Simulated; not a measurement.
**C₂H₄AlB: a spread of methods and bases**

Aim: run C₂H₄AlB under a spread of inputs, and see what each costs and gives.

Program: an electronic-structure code, Gaussian basis. Level of theory: the settings change from run to run. These are calculated values, not measurements.

## 1. The geometry

The geometry comes from an earlier relaxation with PBE0-D4 in a triple-zeta def2 set; it is a stationary point, not always the lowest conformer.

SMILES `[BH]1C=[CH][AlH]1`, 8 atoms, charge 0, spin multiplicity 1.

Atoms are counted from 1 here; the program's logs count them from 0.

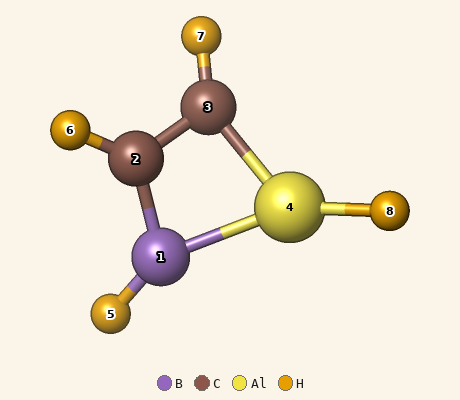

The structure; boron purple, carbon brown, aluminium yellow, hydrogen amber; atoms are numbered from 1 in the order of the file.

Coordinates:

```xyz
8
C2H4AlB
B    -0.98880    0.70612   -0.41999
C     0.36518    0.81929    0.29807
C     1.03616   -0.35623    0.06542
Al   -0.63886   -1.31611   -0.15242
H    -1.57018    1.59283   -0.96621
H     0.83763    1.70344    0.73357
H     2.12204   -0.41754    0.12995
H    -1.07097   -2.78890    0.25581
```

## 2. PBEsol/6-31G*

Set apart from the defaults: charge +1, multiplicity 2, atoms shaken by 0.15 Å.

File in.yaml:

```yaml
crystal:
  periodic: [false, false, false]
  atoms:
    - {symbol: B, position_ang: [-1.050772, 0.826309, -0.398670]}
    - {symbol: C, position_ang: [-0.088190, 0.807746, 0.420980]}
    - {symbol: C, position_ang: [1.174696, -0.556935, 0.138090]}
    - {symbol: Al, position_ang: [-0.669075, -1.526594, -0.173457]}
    - {symbol: H, position_ang: [-1.767102, 1.493128, -0.887965]}
    - {symbol: H, position_ang: [0.818857, 1.932193, 0.294122]}
    - {symbol: H, position_ang: [1.997299, -0.547184, 0.135937]}
    - {symbol: H, position_ang: [-1.076308, -2.543159, 0.527769]}
basis:
  gaussian: {orbitals: "6-31G*"}
total_charge: 1
magnetization: {spin_polarized: true, initial_magnetization: 1}
hamiltonian: {xc: {name: PBEsol}}
```

On the command line:

```
$ dft run in.yaml --threads 2 --pin off --events-out ev --progress --plain --max-ram 4352MiB
```

Output:

```text
Functional definition: PBEsol
  name "PBEsol"
  cite "Perdew et al., Phys. Rev. Lett. 100, 136406 (2008) doi:10.1103/PhysRevLett.100.136406"
  cite "Perdew, Burke & Ernzerhof, Phys. Rev. Lett. 77, 3865 (1996) doi:10.1103/PhysRevLett.77.3865"
  parent pbesol
  exchange = pbesol_x
  correlation = pbesol_c
847 factors; their error is unknown
mean field evaluation 1: about -9341.9578 eV, gradient 5.1e1 eV
mean field evaluation 2: about -9248.6890 eV, gradient 1.1e2 eV
mean field evaluation 4: about -9344.7258 eV, gradient 4.1e1 eV
mean field evaluation 8: about -9358.8207 eV, gradient 9.1e-1 eV
mean field evaluation 16: about -9358.7858 eV, gradient 1.9e-2 eV
mean field evaluation 32: about -9358.7314 eV, gradient 1.9e0 eV
mean field -9358.78576226 eV, -343.9290331502 hartree, gradient 4.6e-5 eV, S^2 0.756603; 7 other end points of the search recorded, 0 dependent functions left out
reference -9358.78580207 eV, -343.9290346132 hartree; 17, 16 occupied and 55, 56 virtual orbitals, 847 factors
Total energy: -9358.78580207 eV, -343.9290346132 hartree
```

It took 1.6 s on 2 threads of INTEL XEON PLATINUM 8581C at 2.30GHz, shared host.

⟨S²⟩ 0.757.

## 3. B3LYP5/6-31G

Options: charge -1, multiplicity 2, atoms shaken by 0.03 Å, the search for lower states set to light.

File in.yaml:

```yaml
crystal:
  periodic: [false, false, false]
  atoms:
    - {symbol: B, position_ang: [-1.017378, 0.724088, -0.459269]}
    - {symbol: C, position_ang: [0.433548, 0.823049, 0.295955]}
    - {symbol: C, position_ang: [1.081411, -0.346615, 0.074808]}
    - {symbol: Al, position_ang: [-0.699287, -1.328565, -0.184068]}
    - {symbol: H, position_ang: [-1.609086, 1.624600, -0.937201]}
    - {symbol: H, position_ang: [0.882665, 1.721274, 0.737369]}
    - {symbol: H, position_ang: [2.102347, -0.405058, 0.129197]}
    - {symbol: H, position_ang: [-1.057218, -2.743997, 0.276657]}
basis:
  gaussian: {orbitals: 6-31G}
total_charge: -1
magnetization: {spin_polarized: true, initial_magnetization: 1}
hamiltonian: {xc: {name: B3LYP5}}
scf: {lower_state_search: light}
output: {forces: true}
```

The command is unchanged.

Output, cut to the lines that bear on the results:

```text
Functional definition: B3LYP5
  name "B3LYP5"
  cite "Stephens, Devlin, Chabalowski & Frisch, J. Phys. Chem. 98, 11623 (1994) doi:10.1021/j100096a001"
  cite "Becke, Phys. Rev. A 38, 3098 (1988) doi:10.1103/PhysRevA.38.3098"
  cite "Lee, Yang & Parr, Phys. Rev. B 37, 785 (1988) doi:10.1103/PhysRevB.37.785"
  cite "Vosko, Wilk & Nusair, Can. J. Phys. 58, 1200 (1980) doi:10.1139/p80-159"
[...]
646 factors; integrals over basis functions are off by at most 2.2e-4 eV
[...]
mean field -9405.25833904 eV, -345.6368688468 hartree, gradient 3.9e-5 eV, S^2 0.759240; 2 other end points of the search recorded, 0 dependent functions left out
[...]
reference -9405.25859224 eV, -345.6368781516 hartree; 18, 17 occupied and 30, 31 virtual orbitals, 646 factors
Total energy: -9405.25859224 eV, -345.6368781516 hartree
Atom 0 at    -1.017378     0.724088    -0.459269 Å, force     0.734411    -0.585545     1.367168 eV/Å
Atom 1 at     0.433548     0.823049     0.295955 Å, force    -1.762824     0.631591    -1.239585 eV/Å
Atom 2 at     1.081411    -0.346615     0.074808 Å, force    -1.689811    -0.623560     0.017782 eV/Å
Atom 3 at    -0.699287    -1.328565    -0.184068 Å, force     0.298812     1.683019    -0.983137 eV/Å
Atom 4 at    -1.609086     1.624600    -0.937201 Å, force    -0.375008     0.486694    -0.177445 eV/Å
Atom 5 at     0.882665     1.721274     0.737369 Å, force     0.190921     0.244829    -0.031704 eV/Å
Atom 6 at     2.102347    -0.405058     0.129197 Å, force     2.963423    -0.511824     0.571601 eV/Å
Atom 7 at    -1.057218    -2.743997     0.276657 Å, force    -0.359924    -1.325205     0.475319 eV/Å
Dipole moment:     0.493238     0.210058     0.215509 e Å
```

It took 1.3 s on 2 threads of INTEL XEON PLATINUM 8581C at 2.30GHz, shared host.

Largest force 3.061 eV/Å, ⟨S²⟩ 0.759.

## 4. revPBE0/def2-TZVPD

Options: D4 dispersion.

File in.yaml:

```yaml
crystal:
  periodic: [false, false, false]
  atoms:
    - {symbol: B, position_ang: [-0.988800, 0.706118, -0.419986]}
    - {symbol: C, position_ang: [0.365183, 0.819291, 0.298068]}
    - {symbol: C, position_ang: [1.036156, -0.356229, 0.065420]}
    - {symbol: Al, position_ang: [-0.638864, -1.316108, -0.152418]}
    - {symbol: H, position_ang: [-1.570177, 1.592833, -0.966209]}
    - {symbol: H, position_ang: [0.837631, 1.703439, 0.733569]}
    - {symbol: H, position_ang: [2.122044, -0.417545, 0.129946]}
    - {symbol: H, position_ang: [-1.070972, -2.788899, 0.255811]}
basis:
  gaussian: {orbitals: def2-TZVPD}
hamiltonian: {xc: {name: revPBE0}, dispersion: d4}
```

Launched as before.

Output:

```text
Functional definition: revPBE0
  name "revPBE0"
  cite "Zhang & Yang, Phys. Rev. Lett. 80, 890 (1998) doi:10.1103/PhysRevLett.80.890"
  cite "Adamo & Barone, J. Chem. Phys. 110, 6158 (1999) doi:10.1063/1.478522"
  cite "Perdew, Burke & Ernzerhof, Phys. Rev. Lett. 77, 3865 (1996) doi:10.1103/PhysRevLett.77.3865"
  parameter a = 0.25
  parameter kappa = 1.245
  parameter beta = 0.06672455060314922
  exchange = (1 - a)*pbe_x(kappa = kappa, mu = beta*pi^2/3) + a*exact_x
  correlation = pbe_c(beta = beta)
1011 factors; their error is unknown
mean field evaluation 1: about -9401.2843 eV, gradient 5.2e1 eV
mean field evaluation 2: about -9389.9669 eV, gradient 7.8e1 eV
mean field evaluation 4: about -9408.6368 eV, gradient 3.9e0 eV
mean field evaluation 8: about -9408.6854 eV, gradient 3.7e-1 eV
mean field evaluation 16: about -9408.6856 eV, gradient 5.5e-5 eV
mean field -9408.68562458 eV, -345.7628192672 hartree, gradient 5.5e-5 eV, S^2 0.000000; 0 other end points of the search recorded, 0 dependent functions left out
reference -9408.68567179 eV, -345.7628210021 hartree; 17, 17 occupied and 173, 173 virtual orbitals, 1011 factors
Total energy: -9409.05626008 eV, -345.7764398705 hartree
```

It took 1.9 s on 2 threads of INTEL XEON PLATINUM 8581C at 2.30GHz, shared host; peak memory 0.41 GiB.

## 5. B2GP-PLYP/cc-pVDZ

This run has charge +1, multiplicity 2.

Edit in.yaml of step 4 so:

```diff
@@ -12,3 +12,5 @@
 basis:
-  gaussian: {orbitals: def2-TZVPD}
-hamiltonian: {xc: {name: revPBE0}, dispersion: d4}
+  gaussian: {orbitals: cc-pVDZ}
+total_charge: 1
+magnetization: {spin_polarized: true, initial_magnetization: 1}
+hamiltonian: {xc: {name: B2GP-PLYP}}
```

Same command.

Output, cut to the lines that bear on the results:

```text
Functional definition: B2GP-PLYP
  name "B2GP-PLYP"
  cite "Karton, Tarnopolsky, Lamère, Schatz & Martin, J. Phys. Chem. A 112, 12868 (2008) doi:10.1021/jp801805p"
  cite "Becke, Phys. Rev. A 38, 3098 (1988) doi:10.1103/PhysRevA.38.3098"
  cite "Lee, Yang & Parr, Phys. Rev. B 37, 785 (1988) doi:10.1103/PhysRevB.37.785"
[...]
749 factors; integrals over basis functions are off by at most 1.3e-3 eV
[...]
mean field -9388.53539200 eV, -345.0223118781 hartree, gradient 4.3e-6 eV, S^2 0.759115; 2 other end points of the search recorded, 0 dependent functions left out
8 core orbitals not correlated: weight in the atoms' cores, before any rotation towards them, 1.000 or more for the frozen orbitals, at most 0.000 for the correlated occupied ones
reference -9388.53551157 eV, -345.0223162721 hartree; 9, 8 occupied and 63, 64 virtual orbitals, 749 factors
second order -11.85994780 eV of doubles, -0.00000000 eV of singles
Total energy: -9392.80509277 eV, -345.1792204875 hartree
```

Run time: 2.2 s. Hardware: 2 threads of INTEL XEON PLATINUM 8581C at 2.30GHz, shared host.

⟨S²⟩ 0.759.

## 6. B97/def2-TZVPD

Set apart from the defaults: atoms shaken by 0.08 Å, the search for lower states set to full.

File in.yaml:

```yaml
crystal:
  periodic: [false, false, false]
  atoms:
    - {symbol: B, position_ang: [-0.996700, 0.544422, -0.457390]}
    - {symbol: C, position_ang: [0.358604, 0.835762, 0.453185]}
    - {symbol: C, position_ang: [1.207929, -0.372934, 0.150833]}
    - {symbol: Al, position_ang: [-0.557551, -1.428527, -0.163871]}
    - {symbol: H, position_ang: [-1.696733, 1.590803, -0.962761]}
    - {symbol: H, position_ang: [0.910505, 1.604768, 0.568344]}
    - {symbol: H, position_ang: [2.083166, -0.457596, 0.121547]}
    - {symbol: H, position_ang: [-1.063855, -2.732694, 0.341405]}
basis:
  gaussian: {orbitals: def2-TZVPD}
hamiltonian: {xc: {name: B97}}
scf: {lower_state_search: full}
```

The command is unchanged.

Output, cut to the lines that bear on the results:

```text
Functional definition: B97
  name "B97"
  cite "Becke, J. Chem. Phys. 107, 8554 (1997) doi:10.1063/1.475007"
[...]
      + integral(e_c_pw_opposite_spin*poly(b97_u_opposite, cos0, cos1, cos2))
990 factors; their error is unknown
[...]
mean field -9406.72394079 eV, -345.6907287175 hartree, gradient 8.1e-6 eV, S^2 0.000000; 0 other end points of the search recorded, 0 dependent functions left out
reference -9406.72397148 eV, -345.6907298453 hartree; 17, 17 occupied and 173, 173 virtual orbitals, 990 factors
Total energy: -9406.72397148 eV, -345.6907298453 hartree
```

Wall time 3.9 s (2 threads of INTEL XEON PLATINUM 8581C at 2.30GHz, shared host); peak memory 0.45 GiB.

## 7. B97/def2-mTZVPP

File in.yaml:

```yaml
crystal:
  periodic: [false, false, false]
  atoms:
    - {symbol: B, position_ang: [-0.988800, 0.706118, -0.419986]}
    - {symbol: C, position_ang: [0.365183, 0.819291, 0.298068]}
    - {symbol: C, position_ang: [1.036156, -0.356229, 0.065420]}
    - {symbol: Al, position_ang: [-0.638864, -1.316108, -0.152418]}
    - {symbol: H, position_ang: [-1.570177, 1.592833, -0.966209]}
    - {symbol: H, position_ang: [0.837631, 1.703439, 0.733569]}
    - {symbol: H, position_ang: [2.122044, -0.417545, 0.129946]}
    - {symbol: H, position_ang: [-1.070972, -2.788899, 0.255811]}
basis:
  gaussian: {orbitals: def2-mTZVPP}
hamiltonian: {xc: {name: B97}}
output: {forces: true}
```

Launched as before.

Output, cut to the lines that bear on the results:

```text
Functional definition: B97
  name "B97"
  cite "Becke, J. Chem. Phys. 107, 8554 (1997) doi:10.1063/1.475007"
[...]
      + integral(e_c_pw_opposite_spin*poly(b97_u_opposite, cos0, cos1, cos2))
915 factors; integrals over basis functions are off by at most 1.3e-3 eV
[...]
mean field -9409.24349000 eV, -345.7833204431 hartree, gradient 3.5e-5 eV, S^2 0.000000; 0 other end points of the search recorded, 0 dependent functions left out
[...]
reference -9409.24351871 eV, -345.7833214984 hartree; 17, 17 occupied and 82, 82 virtual orbitals, 915 factors
Total energy: -9409.24351871 eV, -345.7833214984 hartree
Atom 0 at    -0.988800     0.706118    -0.419986 Å, force    -0.194204     0.163160    -0.094285 eV/Å
Atom 1 at     0.365183     0.819291     0.298068 Å, force    -0.028093     0.300976     0.079548 eV/Å
Atom 2 at     1.036156    -0.356229     0.065420 Å, force     0.288053    -0.166762    -0.020431 eV/Å
Atom 3 at    -0.638864    -1.316108    -0.152418 Å, force    -0.159491    -0.294361    -0.030257 eV/Å
Atom 4 at    -1.570177     1.592833    -0.966209 Å, force     0.009008    -0.024719     0.017517 eV/Å
Atom 5 at     0.837631     1.703439     0.733569 Å, force     0.026174     0.054573     0.034390 eV/Å
Atom 6 at     2.122044    -0.417545     0.129946 Å, force     0.060163    -0.030730     0.008451 eV/Å
Atom 7 at    -1.070972    -2.788899     0.255811 Å, force    -0.001611    -0.002138     0.005068 eV/Å
Dipole moment:     0.180913    -0.021097     0.057287 e Å
```

Run time: 2.2 s. Hardware: 2 threads of INTEL XEON PLATINUM 8581C at 2.30GHz, shared host.

Largest force 0.336 eV/Å, dipole 0.92 D.

## 8. SVWN5/6-31G*

This run has the search for lower states set to off.

Edit in.yaml of step 7 so:

```diff
@@ -12,4 +12,5 @@
 basis:
-  gaussian: {orbitals: def2-mTZVPP}
-hamiltonian: {xc: {name: B97}}
+  gaussian: {orbitals: "6-31G*"}
+hamiltonian: {xc: {name: SVWN5}}
+scf: {lower_state_search: off}
 output: {forces: true}
```

Same command.

Output, cut to the lines that bear on the results:

```text
Functional definition: SVWN5
  name "SVWN5"
  cite "Dirac, Proc. Camb. Phil. Soc. 26, 376 (1930) doi:10.1017/S0305004100016108"
  cite "Slater, Phys. Rev. 81, 385 (1951) doi:10.1103/PhysRev.81.385"
  cite "Vosko, Wilk & Nusair, Can. J. Phys. 58, 1200 (1980) doi:10.1139/p80-159"
[...]
847 factors; their error is unknown
[...]
mean field -9353.08426997 eV, -343.7195071733 hartree, gradient 9.3e-6 eV, S^2 0.000000; 0 other end points of the search recorded, 0 dependent functions left out
[...]
reference -9353.08430758 eV, -343.7195085555 hartree; 17, 17 occupied and 55, 55 virtual orbitals, 847 factors
Total energy: -9353.08430758 eV, -343.7195085555 hartree
Atom 0 at    -0.988800     0.706118    -0.419986 Å, force     0.278297    -0.190416     0.193245 eV/Å
Atom 1 at     0.365183     0.819291     0.298068 Å, force    -0.479569    -0.107231    -0.186001 eV/Å
Atom 2 at     1.036156    -0.356229     0.065420 Å, force    -0.248833    -0.209237    -0.041755 eV/Å
Atom 3 at    -0.638864    -1.316108    -0.152418 Å, force    -0.023162     0.161797    -0.108809 eV/Å
Atom 4 at    -1.570177     1.592833    -0.966209 Å, force    -0.130759     0.224128    -0.165323 eV/Å
Atom 5 at     0.837631     1.703439     0.733569 Å, force     0.178648     0.379460     0.241002 eV/Å
Atom 6 at     2.122044    -0.417545     0.129946 Å, force     0.469160    -0.039698    -0.038107 eV/Å
Atom 7 at    -1.070972    -2.788899     0.255811 Å, force    -0.043782    -0.218802     0.105747 eV/Å
Dipole moment:     0.240969     0.055993     0.080657 e Å
Checks for a lower state left out: stability, starts, cluster_reference, orbital_swaps, neighbouring_geometries, increment
```

Wall time 0.35 s (2 threads of INTEL XEON PLATINUM 8581C at 2.30GHz, shared host).

Largest force 0.525 eV/Å, dipole 1.25 D.

## 9. BLYP/6-31++G**

This run has relativity set to scalar.

Edit in.yaml of step 8 so:

```diff
@@ -12,5 +12,3 @@
 basis:
-  gaussian: {orbitals: "6-31G*"}
-hamiltonian: {xc: {name: SVWN5}}
-scf: {lower_state_search: off}
-output: {forces: true}
+  gaussian: {orbitals: "6-31++G**"}
+hamiltonian: {xc: {name: BLYP}, pseudopotentials: {relativity: scalar}}
```

Launched as before.

Output:

```text
Functional definition: BLYP
  name "BLYP"
  cite "Becke, Phys. Rev. A 38, 3098 (1988) doi:10.1103/PhysRevA.38.3098"
  cite "Lee, Yang & Parr, Phys. Rev. B 37, 785 (1988) doi:10.1103/PhysRevB.37.785"
  parameter beta = 0.0042
  parameter a = 0.04918
  parameter b = 0.132
  parameter c = 0.2533
  parameter d = 0.349
  exchange = b88_x(beta = beta)
  correlation = lyp_c(a = a, b = b, c = c, d = d)
1026 factors; their error is unknown
mean field evaluation 1: about -9405.2412 eV, gradient 7.1e1 eV
mean field evaluation 2: about -9311.4136 eV, gradient 1.7e2 eV
mean field evaluation 4: about -9419.5453 eV, gradient 1.3e1 eV
mean field evaluation 8: about -9420.1990 eV, gradient 1.5e-1 eV
mean field evaluation 16: about -9420.1158 eV, gradient 5.0e-4 eV
mean field -9420.11583098 eV, -346.1828716046 hartree, gradient 5.7e-5 eV, S^2 0.000000; 0 other end points of the search recorded, 0 dependent functions left out
reference -9420.11624695 eV, -346.1828868913 hartree; 17, 17 occupied and 87, 87 virtual orbitals, 1026 factors
Total energy: -9420.11624695 eV, -346.1828868913 hartree
Relativity: scalar
```

Run time: 0.95 s. Hardware: 2 threads of INTEL XEON PLATINUM 8581C at 2.30GHz, shared host.

## 10. B97M-V/aug-pcseg-2

Set apart from the defaults: unrestricted orbitals.

Edit in.yaml of step 9 so:

```diff
@@ -12,3 +12,4 @@
 basis:
-  gaussian: {orbitals: "6-31++G**"}
-hamiltonian: {xc: {name: BLYP}, pseudopotentials: {relativity: scalar}}
+  gaussian: {orbitals: aug-pcseg-2}
+magnetization: {spin_polarized: true, initial_magnetization: 0}
+hamiltonian: {xc: {name: B97M-V}}
```

The command is unchanged.

Output, cut to the lines that bear on the results:

```text
Functional definition: B97M-V
  name "B97M-V"
  cite "Mardirossian & Head-Gordon, J. Chem. Phys. 142, 074111 (2015) doi:10.1063/1.4907719"
  cite "Becke, J. Chem. Phys. 107, 8554 (1997) doi:10.1063/1.475007"
  cite "Vydrov & Van Voorhis, J. Chem. Phys. 133, 244103 (2010) doi:10.1063/1.3521275"
  # Of w^i u^j: cxij and so on, Table III.
[...]
  gx(w, u) = cx00 + cx01*u + cx02*u^2 + (cx10 + cx11*u)*w
  gss(w, u) = css00 + css02*u^2 + css10*w + (css32*w^3 + css42*w^4)*u^2
  gos(w, u) = cos00 + cos01*u + cos03*u^3 + cos10*w + cos32*w^3*u^2
[...]
      + integral(e_c_pw_mod_opposite_spin*gos(b97_w_opposite, b97_u_opposite)) + vv10(b, c)
1156 factors; their error is unknown
[...]
mean field -9409.98119518 eV, -345.8104306086 hartree, gradient 5.9e-5 eV, S^2 0.000000; 0 other end points of the search recorded, 0 dependent functions left out
reference -9409.98129254 eV, -345.8104341863 hartree; 17, 17 occupied and 263, 263 virtual orbitals, 1156 factors
Total energy: -9409.98129254 eV, -345.8104341863 hartree
```

It took 13 s on 2 threads of INTEL XEON PLATINUM 8581C at 2.30GHz, shared host; peak memory 0.63 GiB.

⟨S²⟩ 0.000.

## 11. The runs in one table

```csv
level,charge,multiplicity,geometry,functions,energy (eV),time
PBEsol/6-31G*,1,2,shaken,72,-9358.786,1.6 s
B3LYP5/6-31G,-1,2,shaken,48,-9405.259,1.3 s
revPBE0/def2-TZVPD,0,1,relaxed,190,-9409.056,1.9 s
B2GP-PLYP/cc-pVDZ,1,2,relaxed,80,-9392.805,2.2 s
B97/def2-TZVPD,0,1,shaken,190,-9406.724,3.9 s
B97/def2-mTZVPP,0,1,relaxed,99,-9409.244,2.2 s
SVWN5/6-31G*,0,1,relaxed,72,-9353.084,0.35 s
BLYP/6-31++G**,0,1,relaxed,104,-9420.116,0.95 s
B97M-V/aug-pcseg-2,0,1,relaxed,280,-9409.981,13 s
```

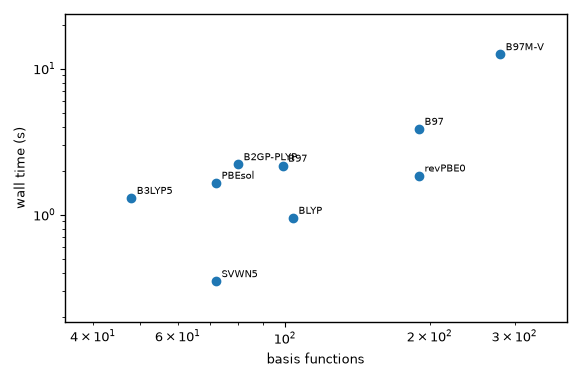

Wall time against the number of basis functions (shared host).

## 12. Results

```
                                         quantity                     value
                                             runs                         9
                                         quickest      SVWN5/6-31G*, 0.35 s
                                          slowest  B97M-V/aug-pcseg-2, 13 s
spread of total energies, same state and geometry                   67.0 eV
                  dipole, same state and geometry            0.92 to 1.25 D
```

In words: Run time spans a factor of 36, from SVWN5/6-31G* to B97M-V/aug-pcseg-2. The jobs differ in tasks and options as well as level. Total energies at one charge and spin differ by 67 eV between levels, so only differences within one level mean anything. Some of these runs are scalar-relativistic and others not, which shifts the totals of all-electron atoms past neon by eV; core potentials, where a basis has them, take the core out of the total altogether. At the PBE0-D4/def2-TZVP geometry and in the same state, runs without warnings or point charges leave forces up to 0.53 eV/Å (SVWN5/6-31G*).

Hardware used for the timed runs behind this: 2 threads of Intel Xeon Platinum 8581C. The machines were shared with other jobs. The program was a development build.
